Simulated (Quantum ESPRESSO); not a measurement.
# MnPd: moments and energy under compression and expansion

MnPd (space group P4/mmm, No. 123), with a = 2.877 Å and c = 3.585 Å. Three magnetic states were followed over a range of volumes, calculated in Quantum ESPRESSO with the PBE functional (a plane-wave cutoff of 544 eV and 10 × 10 × 10 k-points); the cell was scaled and nothing relaxed.

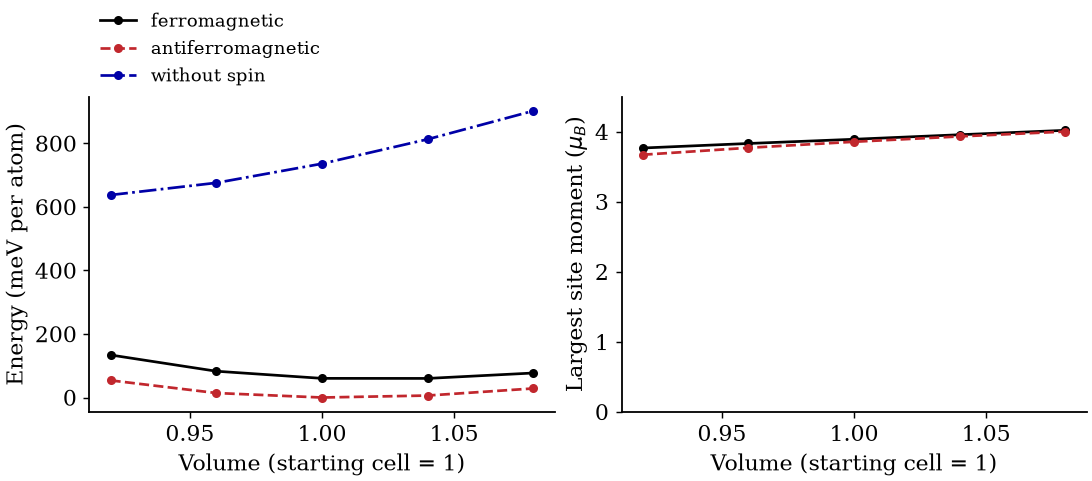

In the antiferromagnetic state all 4 magnetic neighbours at 4.07 Å are antiparallel. Of the states tried, the antiferromagnetic one is lowest at every volume. In the antiferromagnetic state the largest moment grows from 3.67 to 4.00 μB as the cell expands from 0.92 to 1.08. The measured Néel temperature is about 780 K (arXiv:2003.11569), though the pattern of that order isn't compared here.

Measured cost of this study's runs, whether or not they are used above (Quantum ESPRESSO's pw.x, SCF, MnPd, cutoff 544.2 eV), all on 2 MPI ranks of AMD EPYC 9R14 (Zen 4), shared host:

| level | atoms | k-mesh | runs | wall time |
| --- | --- | --- | --- | --- |
| PBE, spin-polarised | 2 | 10×10×10 | 5 | 23 to 26 s each |
| PBE, spin-polarised | 4 | 10×5×10 | 5 | 89 to 95 s each |
| PBE | 2 | 10×10×10 | 5 | 11 to 13 s each |

[This study's Quantum ESPRESSO runs used version 7.5.]
